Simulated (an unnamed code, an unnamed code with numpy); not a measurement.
# AlN: gap shift against temperature, fitted and tested on a withheld row

The database entry behind the starting cell differs from later determinations by our own check (inner coordinate u about 0.002 short), so it need not match the best structure at ambient conditions.

System: AlN, 2 Al and 2 N in the cell, space group P6_3mc. Cell as run: a = 3.113, b = 3.113, c = 4.981 Å, angles 90.0, 90.0, 120.0°, 4 atoms. From the study “AlN: the band gap under zero-point and thermal motion”.

Method: DFT LDA, scalar-relativistic, plane waves, PAW (unnamed code). Settings shared by all rows: cutoff 420 eV. The cell is held at the given size, where this functional leaves a pressure of -4.7 GPa; gaps, masses and elastic constants belong to that cell.

Zone-centre optical modes alone, quadratic order; the 4 highest of 6 sets.

Computed values, one withheld:

```tsv
temperature (K)	gap shift (meV)
0	?
100	-53.7
200	-54.7
300	-58.5
400	-64.8
600	-81.6
800	-101.0
```

**Question.** Choose a law, fit it, and give the withheld gap shift (temperature = 0 K).

**Law.** Each mode shifts a level in proportion to n + 1/2, with n its Bose–Einstein occupation. With one effective oscillator the shift is a straight line in n = 1/(exp(Θ/T) − 1); trying Θ in steps of 10 K on the rows given, the residuals are least at Θ = 950 K. In symbols, ΔE = c0 + c1 n, with gap shift in meV.

**Fit.** Least squares on 6 rows: the means are 0.14208 for n and -69.05 for the value; the sums about the means are Sxx = 0.150692 and Sxy = -16.2355. So c1 = Sxy/Sxx = -107.74 and c0 = -69.05 − c1 × 0.14208 = -53.742.

```tsv
temperature (K)	n	computed	fit	computed − fit
100	7.486e-5	-53.7	-53.75	0.05
200	0.0087272	-54.7	-54.68	-0.02
300	0.043998	-58.5	-58.48	-0.02
400	0.10255	-64.8	-64.79	-0.01
600	0.25832	-81.6	-81.57	-0.03
800	0.43881	-101.0	-101.02	0.02
```

With one oscillator the zero-point shift would be half of c1, -53.9 meV; the intercept gives -53.7 meV.

**Prediction.** At temperature = 0 K, n = 0, so the law predicts -53.74 meV. The computed value is -53.7 meV, within one unit of its last digit of the prediction. The row lies beyond the fitted rows, so this is an extrapolation. The miss is of the size of the rounding of the printed values.

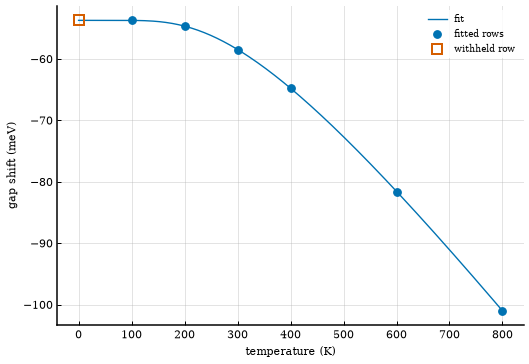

The rows, the fitted law and the withheld row.

Wall times in the study that this comes from, which may hold more runs than are used here (unnamed code, LDA, AlN, 4 atoms, cutoff 420 eV), all on 8 threads of Arm Neoverse V2, shared host:

| run | k-mesh | dense mesh | runs | wall time |
| --- | --- | --- | --- | --- |
| SCF | 6×6×4 | – | 1 | 0.33 s |
| relaxation of atoms | 9×9×6 | – | 1 | 2.1 s |
| SCF, dense-mesh levels and bands, from a saved state | 9×9×6 | 18×18×10 | 1 | 2.1 s |
| SCF and states at listed k-points, from a saved state | 9×9×6 | – | 4 | 0.68 to 1.9 s each |
| DFPT phonons | 9×9×6 | – | 1 | 14 s |
| SCF and states at listed k-points | 9×9×6 | – | 8 | 0.67 to 1.6 s each |

Each time is that of one step. Some steps read the files of earlier runs, which need not all be listed here.

[Launcher and loader lines and one remark on files are left out of these logs.]

[Logs are printed without paths, hosts, clocks, repeated set-up lines and the standing remarks that a program may print on its own settings, such as how far it seeks lower states.]

[Hosts, paths, dates, database ids (printed as entryN), source tags and the programs' standing remarks are cut or masked in the printed files.]
